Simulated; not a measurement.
# O_N in AlN (P6_3mc), charge −1

One charge state (−1) of a substitutional impurity in AlN (P6_3mc), run in a cell of 72 host atoms with 1 N taken out and 1 O put in.

Calculated with an electronic-structure code; plane-wave PAW DFT, r2SCAN; relaxation and single points of a defect supercell at fixed charge in a uniform background.

**1. The starting structure**

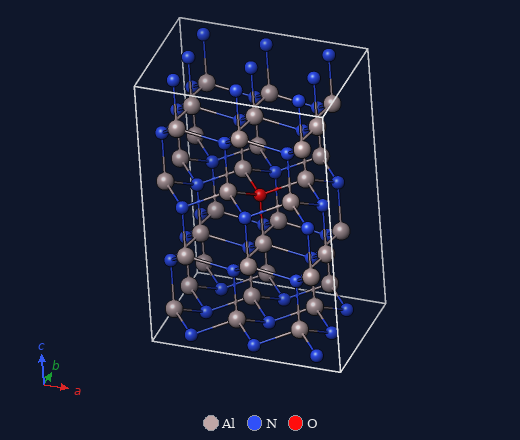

Start, viewed from a free direction; aluminium light grey, nitrogen blue, oxygen red. Some periodic images of atoms are drawn too.

The cell holds 72 atoms: 36 Al, 35 N and 1 O. Cell: a = 9.320 Å, b = 9.320 Å, c = 9.956 Å, α = 90.0°, β = 90.0°, γ = 120.0°. It derives from AlN (space group P6_3mc). Nearest the centre at fractional (0.556, 0.444, 0.440): O35 at 0.00 Å, Al26 at 1.89 Å, Al58 at 1.89 Å, Al34 at 1.89 Å, Al33 at 1.90 Å, N28 at 3.07 Å, N32 at 3.07 Å, N60 at 3.07 Å. The cell carries charge −1.

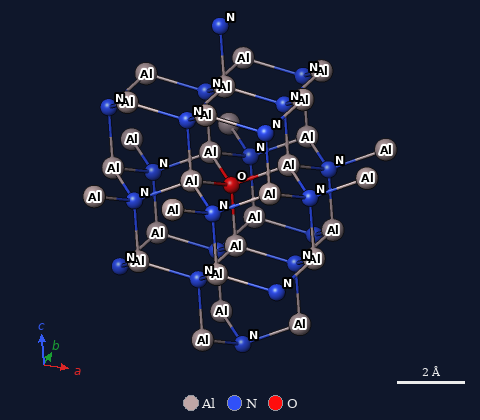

The atoms within 5 Å of the centre.

As a file:

```xyz
72
Lattice="9.3196 0.0000 0.0000 -4.6598 8.0710 0.0000 0.0000 0.0000 9.9565" Properties=species:S:1:pos:R:3 pbc="T T T"
Al    1.5533    0.8968    2.4852
Al    0.0000    1.7936    4.9743
N     1.5533    0.8968    4.3848
N     0.0000    1.7936    1.8957
Al    1.5533    0.8968    7.4634
Al    0.0000    1.7936    9.9525
N     1.5533    0.8968    9.3631
N     0.0000    1.7936    6.8739
Al    0.0000    3.5871    2.4852
Al   -1.5533    4.4839    4.9743
N     0.0000    3.5871    4.3848
N    -1.5533    4.4839    1.8957
Al    0.0000    3.5871    7.4634
Al   -1.5533    4.4839    9.9525
N     0.0000    3.5871    9.3631
N    -1.5533    4.4839    6.8739
Al   -1.5533    6.2774    2.4852
Al   -3.1065    7.1742    4.9743
N    -1.5533    6.2774    4.3848
N    -3.1065    7.1742    1.8957
Al   -1.5533    6.2774    7.4634
Al   -3.1065    7.1742    9.9525
N    -1.5533    6.2774    9.3631
N    -3.1065    7.1742    6.8739
Al    4.6598    0.8968    2.4852
Al    3.1065    1.7936    4.9743
N     4.6598    0.8968    4.3848
N     3.1065    1.7936    1.8957
Al    4.6598    0.8968    7.4634
Al    3.1065    1.7936    9.9525
N     4.6598    0.8968    9.3631
N     3.1065    1.7936    6.8739
Al    3.1065    3.5871    2.4852
Al    1.5533    4.4839    4.9743
O     3.1065    3.5871    4.3848
N     1.5533    4.4839    1.8957
Al    3.1065    3.5871    7.4634
Al    1.5533    4.4839    9.9525
N     3.1065    3.5871    9.3631
N     1.5533    4.4839    6.8739
Al    1.5533    6.2774    2.4852
Al    0.0000    7.1742    4.9743
N     1.5533    6.2774    4.3848
N     0.0000    7.1742    1.8957
Al    1.5533    6.2774    7.4634
Al    0.0000    7.1742    9.9525
N     1.5533    6.2774    9.3631
N     0.0000    7.1742    6.8739
Al    7.7663    0.8968    2.4852
Al    6.2130    1.7936    4.9743
N     7.7663    0.8968    4.3848
N     6.2130    1.7936    1.8957
Al    7.7663    0.8968    7.4634
Al    6.2130    1.7936    9.9525
N     7.7663    0.8968    9.3631
N     6.2130    1.7936    6.8739
Al    6.2130    3.5871    2.4852
Al    4.6598    4.4839    4.9743
N     6.2130    3.5871    4.3848
N     4.6598    4.4839    1.8957
Al    6.2130    3.5871    7.4634
Al    4.6598    4.4839    9.9525
N     6.2130    3.5871    9.3631
N     4.6598    4.4839    6.8739
Al    4.6598    6.2774    2.4852
Al    3.1065    7.1742    4.9743
N     4.6598    6.2774    4.3848
N     3.1065    7.1742    1.8957
Al    4.6598    6.2774    7.4634
Al    3.1065    7.1742    9.9525
N     4.6598    6.2774    9.3631
N     3.1065    7.1742    6.8739
```

Known beforehand: the electronic dielectric constant, (4.49, 4.49, 4.72), and the static one, (8.15, 8.15, 9.65), computed on the host (DFPT, PBEsol, on the r2SCAN cell), and a cell off the functional's own equilibrium shifts the ionic part.

The cell's shortest repeat is 9.3 Å.

**2. Relaxing the atoms, r2SCAN**

Random displacements of about 0.05 Å break the site symmetry at the start, so that the relaxation can reach a distorted minimum if there is one. Forces are taken at one point at (¼, ¼, ¼). The cell holds 1 electron more than the neutral one, with a uniform background that keeps it neutral on the whole.

The input, qm1.relax/input.yaml:

```yaml
crystal:
  lattice:
    - [9.31956554, 9.0e-08, 0.0]
    - [-4.65978284, 8.07098046, 0.0]
    - [0.0, 0.0, 9.95647772]
  atoms:
    - { symbol: Al, position: [0.22222222, 0.11111111, 0.24960167] }
    - { symbol: Al, position: [0.11111111, 0.22222222, 0.49960167] }
    - { symbol: "N", position: [0.22222222, 0.11111111, 0.44039833] }
    - { symbol: "N", position: [0.11111111, 0.22222222, 0.19039833] }
    - { symbol: Al, position: [0.22222222, 0.11111111, 0.74960167] }
    - { symbol: Al, position: [0.11111111, 0.22222222, 0.99960167] }
    - { symbol: "N", position: [0.22222222, 0.11111111, 0.94039833] }
    - { symbol: "N", position: [0.11111111, 0.22222222, 0.69039833] }
    - { symbol: Al, position: [0.22222222, 0.44444444, 0.24960167] }
    - { symbol: Al, position: [0.11111111, 0.55555556, 0.49960167] }
    - { symbol: "N", position: [0.22222222, 0.44444444, 0.44039833] }
    - { symbol: "N", position: [0.11111111, 0.55555556, 0.19039833] }
    - { symbol: Al, position: [0.22222222, 0.44444444, 0.74960167] }
    - { symbol: Al, position: [0.11111111, 0.55555556, 0.99960167] }
    - { symbol: "N", position: [0.22222222, 0.44444444, 0.94039833] }
    - { symbol: "N", position: [0.11111111, 0.55555556, 0.69039833] }
    - { symbol: Al, position: [0.22222222, 0.77777778, 0.24960167] }
    - { symbol: Al, position: [0.11111111, 0.88888889, 0.49960167] }
    - { symbol: "N", position: [0.22222222, 0.77777778, 0.44039833] }
    - { symbol: "N", position: [0.11111111, 0.88888889, 0.19039833] }
    - { symbol: Al, position: [0.22222222, 0.77777778, 0.74960167] }
    - { symbol: Al, position: [0.11111111, 0.88888889, 0.99960167] }
    - { symbol: "N", position: [0.22222222, 0.77777778, 0.94039833] }
    - { symbol: "N", position: [0.11111111, 0.88888889, 0.69039833] }
    - { symbol: Al, position: [0.55555556, 0.11111111, 0.24960167] }
    - { symbol: Al, position: [0.44444444, 0.22222222, 0.49960167] }
    - { symbol: "N", position: [0.55555556, 0.11111111, 0.44039833] }
    - { symbol: "N", position: [0.44444444, 0.22222222, 0.19039833] }
    - { symbol: Al, position: [0.55555556, 0.11111111, 0.74960167] }
    - { symbol: Al, position: [0.44444444, 0.22222222, 0.99960167] }
    - { symbol: "N", position: [0.55555556, 0.11111111, 0.94039833] }
    - { symbol: "N", position: [0.44444444, 0.22222222, 0.69039833] }
    - { symbol: Al, position: [0.55555556, 0.44444444, 0.24960167] }
    - { symbol: Al, position: [0.44444444, 0.55555556, 0.49960167] }
    - { symbol: O, position: [0.55555556, 0.44444444, 0.44039833] }
    - { symbol: "N", position: [0.44444444, 0.55555556, 0.19039833] }
    - { symbol: Al, position: [0.55555556, 0.44444444, 0.74960167] }
    - { symbol: Al, position: [0.44444444, 0.55555556, 0.99960167] }
    - { symbol: "N", position: [0.55555556, 0.44444444, 0.94039833] }
    - { symbol: "N", position: [0.44444444, 0.55555556, 0.69039833] }
    - { symbol: Al, position: [0.55555556, 0.77777778, 0.24960167] }
    - { symbol: Al, position: [0.44444444, 0.88888889, 0.49960167] }
    - { symbol: "N", position: [0.55555556, 0.77777778, 0.44039833] }
    - { symbol: "N", position: [0.44444444, 0.88888889, 0.19039833] }
    - { symbol: Al, position: [0.55555556, 0.77777778, 0.74960167] }
    - { symbol: Al, position: [0.44444444, 0.88888889, 0.99960167] }
    - { symbol: "N", position: [0.55555556, 0.77777778, 0.94039833] }
    - { symbol: "N", position: [0.44444444, 0.88888889, 0.69039833] }
    - { symbol: Al, position: [0.88888889, 0.11111111, 0.24960167] }
    - { symbol: Al, position: [0.77777778, 0.22222222, 0.49960167] }
    - { symbol: "N", position: [0.88888889, 0.11111111, 0.44039833] }
    - { symbol: "N", position: [0.77777778, 0.22222222, 0.19039833] }
    - { symbol: Al, position: [0.88888889, 0.11111111, 0.74960167] }
    - { symbol: Al, position: [0.77777778, 0.22222222, 0.99960167] }
    - { symbol: "N", position: [0.88888889, 0.11111111, 0.94039833] }
    - { symbol: "N", position: [0.77777778, 0.22222222, 0.69039833] }
    - { symbol: Al, position: [0.88888889, 0.44444444, 0.24960167] }
    - { symbol: Al, position: [0.77777778, 0.55555556, 0.49960167] }
    - { symbol: "N", position: [0.88888889, 0.44444444, 0.44039833] }
    - { symbol: "N", position: [0.77777778, 0.55555556, 0.19039833] }
    - { symbol: Al, position: [0.88888889, 0.44444444, 0.74960167] }
    - { symbol: Al, position: [0.77777778, 0.55555556, 0.99960167] }
    - { symbol: "N", position: [0.88888889, 0.44444444, 0.94039833] }
    - { symbol: "N", position: [0.77777778, 0.55555556, 0.69039833] }
    - { symbol: Al, position: [0.88888889, 0.77777778, 0.24960167] }
    - { symbol: Al, position: [0.77777778, 0.88888889, 0.49960167] }
    - { symbol: "N", position: [0.88888889, 0.77777778, 0.44039833] }
    - { symbol: "N", position: [0.77777778, 0.88888889, 0.19039833] }
    - { symbol: Al, position: [0.88888889, 0.77777778, 0.74960167] }
    - { symbol: Al, position: [0.77777778, 0.88888889, 0.99960167] }
    - { symbol: "N", position: [0.88888889, 0.77777778, 0.94039833] }
    - { symbol: "N", position: [0.77777778, 0.88888889, 0.69039833] }
  host:
    repeats: [3, 3, 2]
    atoms:
      - { symbol: Al, position: [0.66666667, 0.33333333, 0.49920333] }
      - { symbol: Al, position: [0.33333333, 0.66666667, 0.99920333] }
      - { symbol: "N", position: [0.66666667, 0.33333333, 0.88079667] }
      - { symbol: "N", position: [0.33333333, 0.66666667, 0.38079667] }
total_charge: -1
basis:
  ecutwfc: 500
  xc_grid: 2
hamiltonian:
  xc: r2scan
  pseudopotentials: { kind: paw, paw: { folder: soft_1 } }
kpoints:
  mp_grid: { grid: [1, 1, 1], shift: [0.25, 0.25, 0.25] }
scf:
  occupations: { method: fixed }
  max_iter: 100
output:
  forces: true
  charged_corrections:
    epsilon: [4.49, 4.49, 4.72]
    static_epsilon: [8.15, 8.15, 9.65]
    defect_position: [0.555556, 0.444444, 0.440398]
relax:
  f_tol: 0.02
  max_steps: 80
  random_displacement: { amplitude: 0.05, seed: 2517 }
checkpoint:
  write: "../qm1.relax.run"
  compress: false
  write_wavefunctions: true
  write_every: 100000
```

Launch:

```bash
dft run input.yaml --threads 4 --pin off --max-ram 7536MiB --backend cpu --events-out ev --progress --plain --runs-dir out
```

Numbers of over 12 decimals in the logs are rounded to 6 here.

What it wrote:

```text
[... repeated set-up lines and file paths are left out, and long positions are rounded to six places ...]
Engine: dft, x86_64-unknown-linux-gnu
Pseudopotentials: kind: paw
Pseudopotential: Al, paw, valence charge 3, recommended cutoff 500 eV (meta_gga), soft_1/Al.paw
Pseudopotential: N, paw, valence charge 5, recommended cutoff 500 eV (meta_gga), soft_1/N.paw
Pseudopotential: O, paw, valence charge 6, recommended cutoff 500 eV (meta_gga), soft_1/O.paw
Functional definition: r2SCAN
  parameter k0 = 0.174
  parameter k1 = 0.065
  parameter a1 = 4.9479
  exchange = r2scan_x(k0 = k0, k1 = k1, a1 = a1)
  correlation = r2scan_c
Crystal: 72 atoms, lattice volume = 748.907 Å³
Basis set: ecut = 500 eV, 18913 PW (Γ), exchange–correlation on 144×144×150 points (8 copies of the dense FFT grid, shifted against one another)
Bands: 217, of which v1, the nominal top of the filled ones, is band 145 counted from 1 (144 counted from 0)
Symmetry: 1 space group operations
k-points: 1
Non-local potential: Al, projectors of the file, l = 0: 2, l = 1: 2, l = 2: 1
Non-local potential: N, projectors of the file, l = 0: 2, l = 1: 2, l = 2: 1
Non-local potential: O, projectors of the file, l = 0: 2, l = 1: 2, l = 2: 1
PAW form: soft (Blöchl's): semilocal exchange-correlation on the pseudo side does not see the compensation charge
PAW frozen core: Al, regenerated for the run's functional (the file was generated under x = pbe(κ = 0.804, μ = 0.219515), c = pbe(β = 0.066725))
PAW frozen core: N, regenerated for the run's functional (the file was generated under x = pbe(κ = 0.804, μ = 0.219515), c = pbe(β = 0.066725))
PAW frozen core: O, regenerated for the run's functional (the file was generated under x = pbe(κ = 0.804, μ = 0.219515), c = pbe(β = 0.066725))
PAW one-centre angular grid: Al, 302 points (default); XC on 160 Gauss nodes
PAW one-centre angular grid: N, 302 points (default); XC on 160 Gauss nodes
PAW one-centre angular grid: O, 302 points (default); XC on 160 Gauss nodes
Initial density: superposition of atomic densities (chi_scale 0.1, normalization cell, long waves kept (reshape's long-wave potential 0.19 eV rms))
Initial wavefunctions: pseudopotential atomic-orbital guess
Functional: x = r2scan, c = r2scan; τ floored in thin density (d = 2e-4 eV/Å³)
SCF iter   1: F=—  HF=-33628.983132 eV  |F-HF|=—  |Δ(HF+E_count)|=         —  Δρ=1.33e-1  dr2=1.68e2  dr2_τ=1.92e1  ethr=3.10e-3  ⟨swp⟩=4.0  Hψ=688  notcnv=0  defer=68
preconditioner: auto → Resta (q_TF=auto, 2.329 Å⁻¹)  ε∞=3.3  [insulator: Δε(μ)=0.710 eV  Ē_g=15.266 eV  n_scr=156 (ndim 8)  ℏωp=23.1 eV  f_vac=0.000  ε∞_Penn≈3.3]
SCF iter   2: F=—  HF=-33588.457236 eV  |F-HF|=—  |Δ(HF+E_count)|=    4.05e1  Δρ=4.72e-2  dr2=1.10e1  dr2_τ=3.81e0  ethr=3.10e-3  ⟨swp⟩=4.0  Hψ=475  notcnv=0  defer=66
SCF iter   3: F=—  HF=-33591.895349 eV  |F-HF|=—  |Δ(HF+E_count)|=    3.44e0  Δρ=2.44e-2  dr2=2.88e0  dr2_τ=1.66e-1  ethr=3.10e-3  ⟨swp⟩=2.0  Hψ=376  notcnv=0  defer=66
SCF iter   4: F=—  HF=-33592.316345 eV  |F-HF|=—  |Δ(HF+E_count)|=   4.21e-1  Δρ=8.57e-3  dr2=5.61e-1  dr2_τ=6.15e-2  ethr=9.93e-4  ⟨swp⟩=3.0  Hψ=303  notcnv=0  defer=70
SCF iter   5: F=—  HF=-33592.213504 eV  |F-HF|=—  |Δ(HF+E_count)|=   1.03e-1  Δρ=1.57e-3  dr2=1.38e-2  dr2_τ=1.47e-3  ethr=1.93e-4  ⟨swp⟩=2.0  Hψ=372  notcnv=0  defer=70
SCF iter   6: F=—  HF=-33592.214889 eV  |F-HF|=—  |Δ(HF+E_count)|=   1.39e-3  Δρ=4.91e-4  dr2=2.32e-3  dr2_τ=1.78e-4  ethr=4.75e-6  ⟨swp⟩=3.0  Hψ=263  notcnv=0  defer=70
SCF iter   7: F=—  HF=-33592.214445 eV  |F-HF|=—  |Δ(HF+E_count)|=   4.44e-4  Δρ=1.65e-4  dr2=2.26e-4  dr2_τ=1.80e-5  ethr=7.98e-7  ⟨swp⟩=2.0  Hψ=364  notcnv=0  defer=70
SCF iter   8: F=—  HF=-33592.214448 eV  |F-HF|=—  |Δ(HF+E_count)|=   3.50e-6  Δρ=3.90e-5  dr2=1.02e-5  dr2_τ=1.66e-6  ethr=7.79e-8  ⟨swp⟩=2.0  Hψ=296  notcnv=0  defer=70
[...]
relax step  14: F+E_penalty+E_count = -33595.97134606 eV  Δ(F+E_penalty+E_count) = -3.842e-4 eV  max|allowed force component| = 1.910e-2 eV/Å  Δτ_max = 0.0031 Å  (4 SCF iters, dr2 threshold 4.62e-7 eV, accepted)
relax step  15: F+E_penalty+E_count = -33595.97134611 eV  Δ(F+E_penalty+E_count) = -4.314e-8 eV  max|allowed force component| = 1.918e-2 eV/Å  Δτ_max = 0.0000 Å  (2 SCF iters, accepted)
NSCF: frozen V_eff on 1 k-points
[...]
SCF 16 converged in 2 iterations: F = -33595.971346 eV  dr2 = 2.52e-8
NSCF: frozen V_eff on 1 k-points
[...]
SCF converged after 2 iterations
Free energy (F): -33595.971346 eV
Harris-Foulkes:  -33595.971346 eV  (|F-HF|=9.99e-9)
Internal energy: -33595.971346 eV  (E = F + TS)
E sigma→0 (E₀):  -33595.971346 eV
Fermi energy:    10.057210 eV
--- Per-component energies (eV) ---
  E_band       = 408.933861
  E_kinetic    = 5740.042640
  E_local      = -7818.247628  (includes V_loc(G=0)·N_el)
  E_nonlocal   = 1590.808446
  E_hartree    = 2928.911884
  E_xc         = -3489.675269
  E_vxc        = -4278.769086  (∫ρ·V_xc dr)
  E_paw        = -21816.087696  (= ΣΔE_a)
  E_vpaw       = -911.847547  (= ΣTr[D̂ρ^β])
  E_aug_tail   = 0.000654  (compensation charges beyond the density's cutoff)
  E_vtau       = 229.122718  (kinetic-family band-sum trace: ∫τ·v_τ [+ j·A + Jᵃ·Aᵃ] dr)
  E_ewald      = -10728.493777
  E_core_change = -3.230601  (= ΣΔE_core)
  E_smearing   = -0.000000  (= −TS)
  E_closure    = 0.000000  (closes the sum)
  E_deformation_potential = -17.226904  (in the stress; not in F)
  Σ components = -33595.971346   (vs F -33595.971346, Δ=0.00e0)
--- Forces (eV/Å), atoms counted from 1 ---
  atom   1  Al    -0.00514307    -0.00223702     0.00237443
  atom   2  Al     0.00046329     0.00264856    -0.00189627
  [... 23 atoms left out ...]
  atom  26  Al    -0.00621778    -0.00529499    -0.00565321
  [... 1 atom left out ...]
  atom  28  N      0.00231861     0.00336423     0.00233021
  [... 3 atoms left out ...]
  atom  32  N      0.00105502    -0.00013666    -0.00499948
  atom  33  Al     0.00451215     0.00535143    -0.00907244
  atom  34  Al     0.00405037     0.00039767    -0.00301140
  atom  35  O      0.00807269    -0.00179181     0.01870157
  [... 4 atoms left out ...]
  atom  40  N     -0.00434384    -0.00062296    -0.00017349
  [... 17 atoms left out ...]
  atom  58  Al    -0.00771635    -0.00106803    -0.00501522
  [... 1 atom left out ...]
  atom  60  N     -0.00031667     0.00041809    -0.00146285
  [... 3 atoms left out ...]
  atom  64  N      0.00309136    -0.00044077     0.00032652
  [... 8 atoms left out ...]
  max |Σ_I F_I| component: 3.52e-2 eV/Å
--- Charged-cell corrections in eV (Makov–Payne, q = -1.000 e, ε = [8.150, 8.150, 9.650]) ---
  F (periodic)     = -33595.971346  (uncorrected; the corrections below are reported, never added to it)
  E_corr1          = +0.262777  (monopole, q²α_M/2ε̄L, of the cell on which ε is isotropic)
  F Makov-Payne    = -33595.708569  (F + E_corr1; no measured alignment; for a localised charge, not one spread in a band: unchecked)
  no potential alignment in this run, which stands beside a crystal: run the host's input off dft write-host-input, and read the two finished runs by dft place-levels (neither reads a slab, a wire or a sheet, whose cell leaves a vacuum)
--- Band table (eV) ---
  k-point 0: bands = ["-12.0057", "-8.7590", "-8.4824", "-8.3933", [... 209 left out ...] "17.8119", "17.8714", "18.1282", "18.2054"]
--- Relaxed structure (15 steps of the walk, 14 accepted, 0 SCFs on fresh bases) ---
  F+E_penalty+E_count = -33595.97134611 eV   max|allowed force component| = 1.918e-2 eV/Å
  atoms:
    - { symbol: Al, position: [0.224588, 0.112641, 0.252895] }
    - { symbol: Al, position: [0.111223, 0.222698, 0.499197] }
    [... 23 atoms left out ...]
    - { symbol: Al, position: [0.450868, 0.234636, 0.498988] }
    [... 1 atom left out ...]
    - { symbol: N, position: [0.441684, 0.214212, 0.179183] }
    [... 3 atoms left out ...]
    - { symbol: N, position: [0.443526, 0.220277, 0.692246] }
    - { symbol: Al, position: [0.543596, 0.438722, 0.225584] }
    - { symbol: Al, position: [0.452133, 0.550289, 0.499296] }
    - { symbol: O, position: [0.466329, 0.399820, 0.389169] }
    [... 4 atoms left out ...]
    - { symbol: N, position: [0.443377, 0.557080, 0.692536] }
    [... 17 atoms left out ...]
    - { symbol: Al, position: [0.773377, 0.554434, 0.518496] }
    [... 1 atom left out ...]
    - { symbol: N, position: [0.772875, 0.553237, 0.189363] }
    [... 3 atoms left out ...]
    - { symbol: N, position: [0.796941, 0.565388, 0.709286] }
    [... 8 atoms left out ...]
```

It took 3.1 min on 4 threads of Intel Xeon Platinum 8259CL at 2.50GHz (Skylake/Cascade Lake), shared host; peak memory 1.7 GiB.

[end of part 1 of 2]

[Logs are printed without paths, hosts, clocks, repeated set-up lines and the standing remarks that a program may print on its own settings, such as how far it seeks lower states.]

[Hosts, paths, dates, database ids (printed as entryN), source tags and the programs' standing remarks are cut or masked in the printed files.]

[A defect's name tells the site on which it was built; relaxed atoms can leave that site.]

[For some hosts the program warned that the k-mesh of the response run may be too coarse for force constants and the static dielectric constant; such warnings are not shown here.]
